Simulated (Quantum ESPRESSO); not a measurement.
# XANES of Cu at the K edge

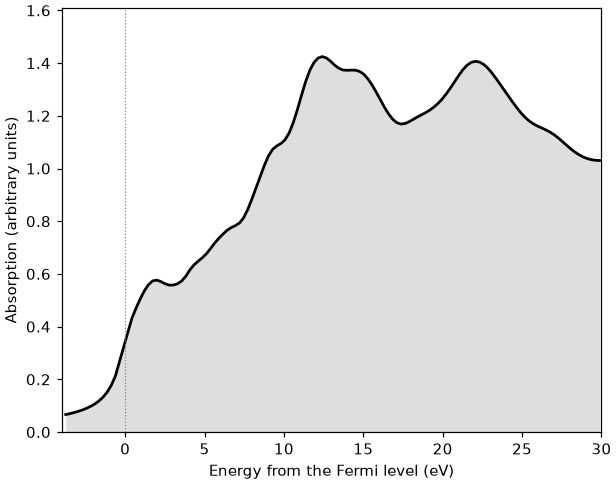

Copper (Cu) in the cubic space group Fm3̄m, a = 3.615 Å. Nearest to the absorbing atom are 12 Cu at 2.56 Å. Quantum ESPRESSO's XSpectra gave the spectrum, with PBE and dipole transitions into the empty bands. One of the 13 atoms of the repeated cell carries a core hole, and the excited electron sits in the lowest empty state. The lines are broadened by a Lorentzian of 0.78 eV half width that widens to 1.75 eV at 25 eV.

A K edge shows transitions from the 1s level into empty p states on the absorbing atom. The highest maxima, equal to within 3 %, lie 12.4 and 22.1 eV above the Fermi level; a further maximum stands at 2.0 eV (40 % of its height). It climbs through half its greatest height at 5.6 eV. The holes repeat every 5.7 Å, close enough that they may still act on each other.

Unless a measurement is named, the values are calculated.

Measured cost of the runs behind these results (PBE, Cu, cutoff 60 Ry), all on 4 MPI ranks of Arm Neoverse V2, shared host:

| program | run | atoms | k-mesh | core hole | wall time |
| --- | --- | --- | --- | --- | --- |
| Quantum ESPRESSO's pw.x | SCF | 1 | 13×13×13 | – | 2.6 s |
| Quantum ESPRESSO's pw.x | SCF | 13 | 5×5×5 | XCH | 6.6 min |
| Quantum ESPRESSO's xspectra.x | absorption spectrum | 13 | 5×5×5 | XCH | 1.8 min |

Each time is that of one step. Some steps read the files of earlier runs, which need not all be listed here.

[This study's Quantum ESPRESSO runs used version 7.5.]
